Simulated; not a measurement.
# V_O in ZnO (P6_3mc), charge +2, part 2 of 2

Wanted: the geometry of V_O at charge +2 in ZnO (P6_3mc), and the states that it brings. We take a cell of 128 host atoms with 1 O taken out.

Plane-wave PAW DFT, PBEsol and HSE06 form with 0.375 exact exchange; relaxation and single points of a defect supercell at fixed charge in a uniform background.

So far: Starting point; Relaxation, PBEsol.

### Step 3. Single point on the relaxed structure

Level of this step: plane-wave PAW DFT, PBEsol; single point of a supercell at fixed charge in a uniform background.

Defect states can disperse in a cell of this size, so the energy is taken again at a 2×2×2 shifted mesh, on the relaxed structure. This run also reports how far each state near the gap is spread.

The sampling is now a 2×2×2 shifted mesh.

Input file qp2.semi/input.yaml:

```yaml
crystal:
  checkpoint: "../qp2.relax.run"
  host: checkpoint
total_charge: 2
basis:
  ecutwfc: 420
  xc_grid: 2
hamiltonian:
  xc: pbesol
kpoints:
  mp_grid: { grid: [2, 2, 2], shift: [0.5, 0.5, 0.5] }
scf:
  occupations: { method: fixed }
  max_iter: 60
output:
  forces: true
  charged_corrections:
    epsilon: [5.35, 5.35, 5.38]
    static_epsilon: [10.39, 10.39, 11.4]
    defect_position: [0.553438, 0.386771, 0.5]
  eigenvalues: true
  eigenstates: { localisation: true }
  populations: true
checkpoint:
  read: "../qp2.relax.run"
  write: "../qp2.semi.run"
  compress: false
  write_wavefunctions: false
  write_every: 100000
```

The run is started by

```console
$ dft run input.yaml --threads 10 --pin off --max-ram 65945MiB --backend cuda --events-out ev --progress --plain --runs-dir out
```

Numbers of over 12 decimals in the logs are rounded to 6 here.

The log of the run:

```text
[...]
crystal.checkpoint: the structure is that of <dir>, a `relax` run, at its step 6: its result, under pbesol at a charge of 2 e; 127 atoms read, 0 with a starting moment; crystal.structure_sha256 for this input is
[...]
GPU FFT provider: cuFFT
GPU libraries: cuBLAS 13.8.2, cuFFT 12.4.0, cuSOLVER 12.3.4
Crystal: 127 atoms, lattice volume = 1528.572 Å³
Basis set: ecut = 420 eV, 29931 PW (Γ), exchange–correlation on 216×216×180 points (8 copies of the dense FFT grid, shifted against one another)
Bands: 699, of which v1, the nominal top of the filled ones, is band 572 counted from 1 (571 counted from 0)
Symmetry: 1 space group operations
[...]
k-points: 4 of 8 (time reversal used)
[...]
GPU buffer pool allocated for 1049760 grid points (all kernels)
[...]
SCF iter   7: F=-245349.854739 eV  HF=-245349.854739 eV  |F-HF|=3.43e-8  |Δ(HF+E_count)|=   1.01e-8  Δρ=2.38e-6  dr2=9.32e-8  ethr=8.74e-12  ⟨swp⟩=14.2  Hψ=18151  notcnv=0
SCF 1 converged in 7 iterations: F = -245349.854739 eV  dr2 = 9.32e-8
[...]
SCF converged after 7 iterations
Free energy (F): -245349.854739 eV
[...]
Internal energy: -245349.854739 eV  (E = F + TS)
E sigma→0 (E₀):  -245349.854739 eV
Fermi energy:    6.957312 eV
[...]
--- Forces (eV/Å), atoms counted from 1 ---
  atom   1  Zn     0.00657712     0.00230967    -0.00072471
  atom   2  Zn     0.00276189    -0.00014979     0.00318463
  [... 5 atoms left out ...]
  atom   8  Zn    -0.00247194    -0.00487727     0.01371221
  [... 6 atoms left out ...]
  atom  15  O     -0.00349482    -0.00435190     0.00049715
  [... 4 atoms left out ...]
  atom  20  Zn    -0.00481964     0.00026836    -0.01313876
  [... 57 atoms left out ...]
  atom  78  O     -0.00669387     0.00104909     0.00170692
  [... 7 atoms left out ...]
  atom  86  Zn    -0.00598255     0.00595107     0.02333919
  [... 6 atoms left out ...]
  atom  93  O      0.00334266     0.00519651    -0.00058900
  [... 1 atom left out ...]
  atom  95  O     -0.00821338     0.00384407    -0.00895548
  [... 16 atoms left out ...]
  atom 112  Zn     0.00741596    -0.00478850    -0.00720997
  [... 3 atoms left out ...]
  atom 116  Zn     0.00117971     0.00501426     0.01315564
  [... 9 atoms left out ...]
  atom 126  O     -0.00169155     0.00702312     0.00214945
  [... 1 atom left out ...]
  max |Σ_I F_I| component: 2.80e-5 eV/Å
[...]
F Makov-Payne    = n/a  (the rows are of the electrons' constant alone; dft place-levels tells what screens the charge)
[...]
--- Band table (eV) ---
[...]
[... further k-points left out ...]
--- Löwdin populations: 127 sites ---
  site symbol       q [e]
     0     Zn     10.5721
     1     Zn     10.5722
  [... 5 atoms left out ...]
     7     Zn     10.6186
  [... 6 atoms left out ...]
    14      O      7.2280
  [... 4 atoms left out ...]
    19     Zn     10.6139
  [... 57 atoms left out ...]
    77      O      7.2257
  [... 7 atoms left out ...]
    85     Zn     10.6186
  [... 6 atoms left out ...]
    92      O      7.2280
  [... 1 atom left out ...]
    94      O      7.2255
  [... 16 atoms left out ...]
   111     Zn     10.5697
  [... 3 atoms left out ...]
   115     Zn     10.6186
  [... 9 atoms left out ...]
   125      O      7.2257
  [... 1 atom left out ...]
  spilling = 0.009899 (of n_electrons = 1144.000000)
```

Wall time 14 s (1 × NVIDIA H100 80GB HBM3 with 10 threads of AMD EPYC 7R13 (Zen 3), shared host); peak memory 3.8 GiB.

Under PBEsol at a 2×2×2 shifted mesh the largest force component on this structure is 0.02 eV/Å.

States next to the filling edge at the first k-point, on the run's own zero (eigenstates.tsv). The participation number counts the atoms that a state is spread over, of 127; bands count from 0.

```csv
spin,band,energy (eV),occupation,participation,largest share on,share
both,566,6.577,2.00,86.5,O43,0.03
both,567,6.635,2.00,71.2,O47,0.03
both,568,6.714,2.00,87.4,O58,0.03
both,569,6.777,2.00,90.7,O47,0.02
both,570,6.786,2.00,68.0,O122,0.03
both,571,6.881,2.00,66.3,O26,0.03
both,572,8.707,0.00,71.8,Zn8,0.04
both,573,8.862,0.00,109.7,Zn86,0.02
both,574,9.545,0.00,47.7,Zn86,0.06
both,575,9.791,0.00,99.9,Zn116,0.03
both,576,9.960,0.00,98.0,O58,0.02
```

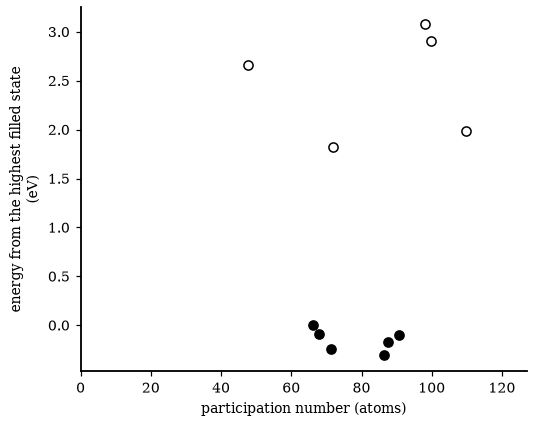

States next to the filling edge at the first k-point: energy against spread. Filled marks are occupied, open marks empty.

Under PBEsol at the first k-point of a 2×2×2 shifted mesh, the highest filled state is spread over 66 of 127 atoms, and the lowest empty one, 1.83 eV above it, is spread over 72 of 127 atoms.

Löwdin populations of the atoms near the centre, and their excess over far atoms of the same element, which can also hold differences between inequivalent host sites (the log counts sites from 0):

```csv
atom,distance from the centre (Å),electrons,excess
Zn86,2.45,10.619,0.041
Zn8,2.45,10.619,0.041
Zn116,2.46,10.619,0.041
Zn20,2.51,10.614,0.036
O15,3.22,7.228,-0.004
O78,3.23,7.226,-0.006
O95,3.23,7.226,-0.006
O93,3.23,7.228,-0.004
```

### Step 4. Geometry, HSE06 form with 0.375 exact exchange

A change of functional changes the forces, most of all where a carrier localises, so the structure is relaxed again under HSE06 form with 0.375 exact exchange.

The sampling is now the zone centre alone.

Input file qp2.hrelax/input.yaml:

```yaml
crystal:
  checkpoint: "../qp2.relax.run"
  host: checkpoint
total_charge: 2
basis:
  ecutwfc: 420
  xc_grid: 2
hamiltonian:
  xc: { preset: hse06, exx: 0.375 }
kpoints:
  mp_grid: { grid: [1, 1, 1] }
scf:
  occupations: { method: fixed }
  max_iter: 60
output:
  forces: true
  charged_corrections:
    epsilon: [5.35, 5.35, 5.38]
    static_epsilon: [10.39, 10.39, 11.4]
    defect_position: [0.553438, 0.386771, 0.5]
relax:
  f_tol: 0.02
  max_steps: 40
  escape_saddle: false
checkpoint:
  read: "../qp2.relax.run"
  write: "../qp2.hrelax.run"
  compress: false
  write_wavefunctions: true
  write_every: 100000
```

The log of the run:

```text
[...]
Warning: checkpoint.read: hamiltonian.xc differs: saved pbesol, current {"exchange":"pbe","correlation":"pbe","exx":{"coeff":0.375,"omega":0.207870}}; the SCF iterates under this deck's functional from the saved state
[...]
davidson cushion auto → on  (no smearing: the cushion is to keep the highest requested band from converging to the state above it; pin scf.eigensolver.cushion to override)
[...]
GPU FFT provider: cuFFT
GPU libraries: cuBLAS 13.8.2, cuFFT 12.4.0, cuSOLVER 12.3.4
Crystal: 127 atoms, lattice volume = 1528.572 Å³
Basis set: ecut = 420 eV, 29931 PW (Γ), exchange–correlation on 216×216×180 points (8 copies of the dense FFT grid, shifted against one another)
Bands: 699, of which v1, the nominal top of the filled ones, is band 572 counted from 1 (571 counted from 0)
Symmetry: 1 space group operations
[...]
k-points: 1
[...]
GPU buffer pool allocated for 1049760 grid points (all kernels)
[...]
--- Relaxed structure (5 steps of the walk, 5 accepted, 0 SCFs on fresh bases) ---
  F+E_penalty+E_count = -248197.04246326 eV   max|allowed force component| = 1.260e-2 eV/Å
  atoms:
    - { symbol: Zn, position: [0.206872, 0.039812, -0.002159] }
    - { symbol: Zn, position: [0.206578, 0.291977, 0.250835] }
[...]
- { symbol: Zn, position: [0.384055, 0.321322, 0.190489] }
[...]
- { symbol: O, position: [0.259784, 0.177499, 0.247840] }
[...]
- { symbol: Zn, position: [0.430791, 0.264080, 0.500562] }
[...]
- { symbol: O, position: [0.512088, 0.429349, 0.250310] }
[...]
- { symbol: Zn, position: [0.694741, 0.320879, 0.500562] }
    [... 6 atoms left out ...]
    - { symbol: O, position: [0.512502, 0.430218, 0.753278] }
    [... 1 atom left out ...]
    - { symbol: O, position: [0.762502, 0.429070, 0.500558] }
    [... 16 atoms left out ...]
    - { symbol: Zn, position: [0.709192, 0.542580, 0.500559] }
    [... 3 atoms left out ...]
    - { symbol: Zn, position: [0.694126, 0.631399, 0.810635] }
    [... 9 atoms left out ...]
    - { symbol: O, position: [0.762336, 0.679596, 0.750806] }
    [... 1 atom left out ...]
[key lines of the parts left out:]
Free energy (F): -248197.042463 eV
Fermi energy:    5.212619 eV
```

Elapsed: 59 s, on 1 × NVIDIA H100 80GB HBM3 with 10 threads; peak memory 3.4 GiB; 3.1 min of CPU time.

The steps of the relaxation:

```csv
step,energy less that of the first step (eV),largest force component (eV/Å)
1,0.0000,0.1605
2,-0.0112,0.0853
3,-0.0150,0.0431
4,-0.0170,0.0126
5,-0.0170,0.0126
```

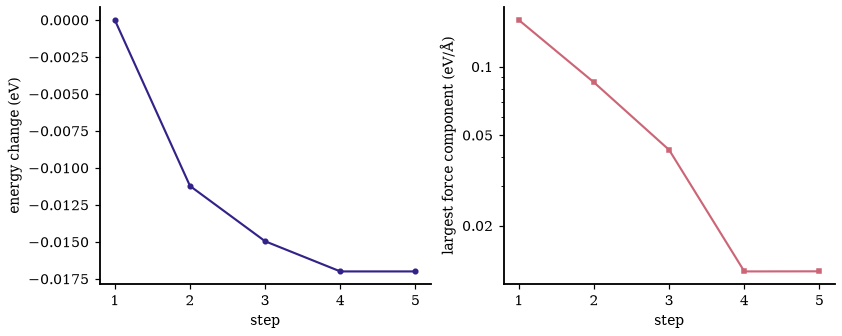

Energy and largest force along the relaxation.

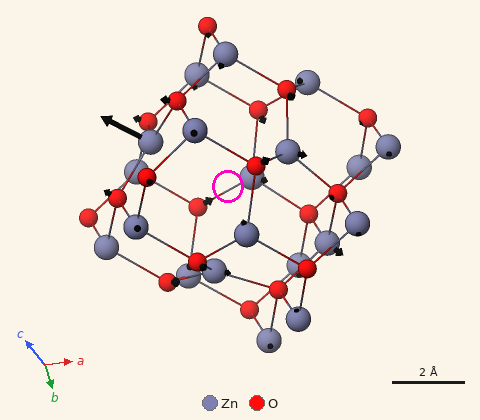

Displacements in the relaxation near the centre, exaggerated; the longest in the cell stands for 0.06 Å. A ring marks the centre wherever it is empty.

The atoms that moved most (Å):

```csv
atom,dx,dy,dz,length
Zn20,0.003,-0.002,-0.055,0.056
O27,-0.001,0.001,0.018,0.018
Zn23,-0.011,0.006,-0.010,0.015
O120,-0.008,0.009,0.006,0.013
Zn112,0.002,-0.001,0.013,0.013
O12,-0.011,0.001,0.006,0.013
Zn5,-0.002,-0.009,-0.009,0.013
Zn24,0.006,0.006,-0.009,0.013
```

The largest force component ends at 0.0126 eV/Å, within the tolerance of 0.02 eV/Å. The energy fell by 0.02 eV.

Neighbours of the ideal centre at the end:

```csv
atom,distance (Å)
Zn8,2.455
Zn86,2.460
Zn116,2.461
Zn20,2.568
O95,3.223
O78,3.224
O126,3.228
O15,3.232
O93,3.236
O92,3.241
Zn112,3.248
O12,3.261
O73,3.261
O11,3.263
O120,3.264
O91,3.265
```

### Step 5. Single point on the relaxed structure

This run also reports how far each state near the gap is spread.

Input file qp2.hyb/input.yaml:

```yaml
crystal:
  checkpoint: "../qp2.hrelax.run"
  host: checkpoint
total_charge: 2
basis:
  ecutwfc: 420
  xc_grid: 2
hamiltonian:
  xc: { preset: hse06, exx: 0.375 }
kpoints:
  mp_grid: { grid: [1, 1, 1] }
scf:
  occupations: { method: fixed }
  max_iter: 60
output:
  forces: true
  charged_corrections:
    epsilon: [5.35, 5.35, 5.38]
    static_epsilon: [10.39, 10.39, 11.4]
    defect_position: [0.553438, 0.386771, 0.5]
  eigenvalues: true
  eigenstates: { localisation: true }
  populations: true
checkpoint:
  read: "../qp2.hrelax.run"
  write: "../qp2.hyb.run"
  compress: false
  write_wavefunctions: false
  write_every: 100000
```

The log of the run:

```text
[...]
Warning: the atoms were moved onto the symmetric positions of the space group found under crystal.symmetry.tolerance 1.0e-5 (fractional; [...]
Warning: checkpoint.read: the run can stay near the saved state's solution: 72 site(s) moved relative to the saved geometry (max |Δs| = 3.722e-6 fractional); [...]
[...]
GPU FFT provider: cuFFT
GPU libraries: cuBLAS 13.8.2, cuFFT 12.4.0, cuSOLVER 12.3.4
Crystal: 127 atoms, lattice volume = 1528.572 Å³
Basis set: ecut = 420 eV, 29931 PW (Γ), exchange–correlation on 216×216×180 points (8 copies of the dense FFT grid, shifted against one another)
Bands: 699, of which v1, the nominal top of the filled ones, is band 572 counted from 1 (571 counted from 0)
Symmetry: 2 space group operations
[...]
k-points: 1
[...]
GPU buffer pool allocated for 1049760 grid points (all kernels)
[...]
[... 5 atoms left out ...]
  atom  92  O     -0.00016487     0.00009519    -0.00248933
  atom  93  O     -0.00130269     0.00063189    -0.00372478
  [... 1 atom left out ...]
  atom  95  O     -0.00254743     0.00147076     0.00451543
  [... 20 atoms left out ...]
  atom 116  Zn    -0.00181890     0.00011137    -0.00309177
  [... 9 atoms left out ...]
  atom 126  O      0.00173314     0.00250598     0.00099790
  [... 1 atom left out ...]
  max |Σ_I F_I| component: 2.33e-4 eV/Å
[...]
--- Band table (eV) ---
[...]
--- Löwdin populations: 127 sites ---
  site symbol       q [e]
     0     Zn     10.4959
     1     Zn     10.4961
[...]
7     Zn     10.5278
[...]
14      O      7.3245
[...]
19     Zn     10.5247
[...]
77      O      7.3213
  [... 7 atoms left out ...]
    85     Zn     10.5278
  [... 5 atoms left out ...]
    91      O      7.3246
    92      O      7.3245
  [... 1 atom left out ...]
    94      O      7.3213
  [... 20 atoms left out ...]
   115     Zn     10.5278
  [... 9 atoms left out ...]
   125      O      7.3213
  [... 1 atom left out ...]
  spilling = 0.008926 (of n_electrons = 1144.000000)
[key lines of the parts left out:]
Free energy (F): -248197.042463 eV
Fermi energy:    5.212624 eV
```

Elapsed: 22 s, on 1 × NVIDIA H100 80GB HBM3 with 10 threads; peak memory 3.4 GiB; 71 s of CPU time.

Under HSE06 form with 0.375 exact exchange at the zone centre alone, the highest filled state is spread over 80 of 127 atoms, and the lowest empty one, 3.30 eV above it, is spread over 103 of 127 atoms.

### Step 6. Single point

The energy is taken again at one point at (¼, ¼, ¼), on the same structure.

The sampling is now one point at (¼, ¼, ¼).

qp2.hybq/input.yaml, as its differences from qp2.hyb/input.yaml of step 5:

```diff
@@ -10,3 +10,3 @@
 kpoints:
-  mp_grid: { grid: [1, 1, 1] }
+  mp_grid: { grid: [1, 1, 1], shift: [0.25, 0.25, 0.25] }
 scf:
@@ -21,7 +21,5 @@
   eigenvalues: true
-  eigenstates: { localisation: true }
-  populations: true
 checkpoint:
   read: "../qp2.hrelax.run"
-  write: "../qp2.hyb.run"
+  write: "../qp2.hybq.run"
   compress: false
```

The log of the run:

```text
[...]
Warning: kpoints.mp_grid.shift: disabling space-group detection — at a shift other than 0 and half a step a hybrid functional's run that is held to the crystal's symmetry can end above its lowest state, and by default nothing tells of it, so the full k-mesh [...]
[...]
GPU FFT provider: cuFFT
GPU libraries: cuBLAS 13.8.2, cuFFT 12.4.0, cuSOLVER 12.3.4
Crystal: 127 atoms, lattice volume = 1528.572 Å³
Basis set: ecut = 420 eV, 29931 PW (Γ), exchange–correlation on 216×216×180 points (8 copies of the dense FFT grid, shifted against one another)
Bands: 699, of which v1, the nominal top of the filled ones, is band 572 counted from 1 (571 counted from 0)
Symmetry: 1 space group operations
k-points: 1
[...]
Stability of the state it starts from, as read at its close in the unpolarized treatment: not read, because the functional holds exact exchange (a hybrid, or Hartree-Fock), whose exchange loop this test does not read (fock_operator)
[...]
E sigma→0 (E₀):  -248197.643166 eV
Fermi energy:    5.094249 eV
[...]
--- Forces (eV/Å), atoms counted from 1 ---
  atom   1  Zn    -0.00058405     0.00236500    -0.00128020
  atom   2  Zn    -0.00377353     0.00337667    -0.00236173
  [... 5 atoms left out ...]
  atom   8  Zn     0.00003423     0.00828946    -0.00480112
  [... 6 atoms left out ...]
  atom  15  O     -0.00171325    -0.00342385    -0.00115604
  [... 4 atoms left out ...]
  atom  20  Zn     0.00242852    -0.00162106     0.00781713
  [... 57 atoms left out ...]
  atom  78  O     -0.00081077    -0.00123584     0.00939300
  [... 7 atoms left out ...]
  atom  86  Zn     0.00819970    -0.00499109    -0.01050355
  [... 5 atoms left out ...]
  atom  92  O     -0.01446692     0.00835546     0.00169210
  atom  93  O      0.00227595     0.00341248    -0.00115223
  [... 1 atom left out ...]
  atom  95  O     -0.00735313     0.00437411     0.01504120
  [... 20 atoms left out ...]
  atom 116  Zn    -0.00756217    -0.00386565    -0.00480779
  [... 9 atoms left out ...]
  atom 126  O      0.00080968     0.00140244     0.00948838
  [... 1 atom left out ...]
  max |Σ_I F_I| component: 1.96e-4 eV/Å
[...]
--- Band table (eV) ---
[...]
[key lines of the parts left out:]
Free energy (F): -248197.643166 eV
```

Elapsed: 39 s, on 1 × NVIDIA H100 80GB HBM3 with 10 threads; peak memory 6.2 GiB.

Under HSE06 form with 0.375 exact exchange at one point at (¼, ¼, ¼) the largest force component on this structure is 0.02 eV/Å. Filled and empty levels lie 4.26 eV apart.

From the caveats of place-levels on the HSE06 form with 0.375 exact exchange run of this state at one point at (¼, ¼, ¼), each cut to its opening words:

- charge +2: how wide its charge is, is not read beside other atoms or cores, and a band state would take no correction
- charge +2: its displacements don't fall off away from the defect: farther atoms stand 0.017 Å off the host's places

### Step 7. Results

| Quantity | Value |
| --- | --- |
| charge | +2 |
| total moment | none, the run has no spin polarisation |
| energy gained in the first finished relaxation of this state as set up | 2.95 eV, from the randomly displaced start |
| largest displacement from the ideal sites (HSE06 form with 0.375 exact exchange) | 0.58 Å, counted against the far atoms |
| atoms nearest to the centre (HSE06 form with 0.375 exact exchange) | Zn 2.45, Zn 2.46, Zn 2.46, Zn 2.57, O 3.22, O 3.22, O 3.23, O 3.23, O 3.24, O 3.24, Zn 3.25, O 3.26, O 3.26, O 3.26 Å |
| correction by place-levels, image charge and alignment (HSE06 form with 0.375 exact exchange) | 0.57 eV |
| highest filled state at the first k-point (PBEsol, 2×2×2 shifted mesh) | spread over 66 of 127 atoms |
| lowest empty state at the first k-point (PBEsol, 2×2×2 shifted mesh) | 1.83 eV above it, spread over 72 of 127 atoms |
| highest filled state at the first k-point (HSE06 form with 0.375 exact exchange, zone centre alone) | spread over 80 of 127 atoms |
| lowest empty state at the first k-point (HSE06 form with 0.375 exact exchange, zone centre alone) | 3.30 eV above it, spread over 103 of 127 atoms |

In words: At charge +2 the cell relaxes by 2.95 eV from its start (a figure that depends in part on that start) in its first finished relaxation; after the last one (HSE06 form with 0.375 exact exchange) atoms stand up to 0.58 Å from the ideal sites; at the first k-point (PBEsol, 2×2×2 shifted mesh) the highest filled state is spread over 66 of 127 atoms and the lowest empty one lies 1.83 eV above it. place-levels (HSE06 form with 0.375 exact exchange) holds charge +2 at 0 μB, and puts (+2/+1) at 2.69 eV (no change of the lowest state) above the valence top, with a gap of 3.40 eV. The energy fell by 2.950 eV from the randomly displaced start; against the sites as typed, Zn20 ends farthest off, by 0.53 Å, once the mean shift is taken out. Under HSE06 form with 0.375 exact exchange, first to last step the energy falls by 0.017 eV; the largest move, 0.06 Å, is that of Zn20. Keep in mind (HSE06 form with 0.375 exact exchange results): sampling at the zone centre alone can move energies of charged and open-shell states by tenths of an eV or more in cells of this size.

[Logs are printed without paths, hosts, clocks, repeated set-up lines and the standing remarks that a program may print on its own settings, such as how far it seeks lower states.]

[Hosts, paths, dates, database ids (printed as entryN), source tags and the programs' standing remarks are cut or masked in the printed files.]

[A defect's name tells the site on which it was built; relaxed atoms can leave that site.]

[For some hosts the program warned that the k-mesh of the response run may be too coarse for force constants and the static dielectric constant; such warnings are not shown here.]
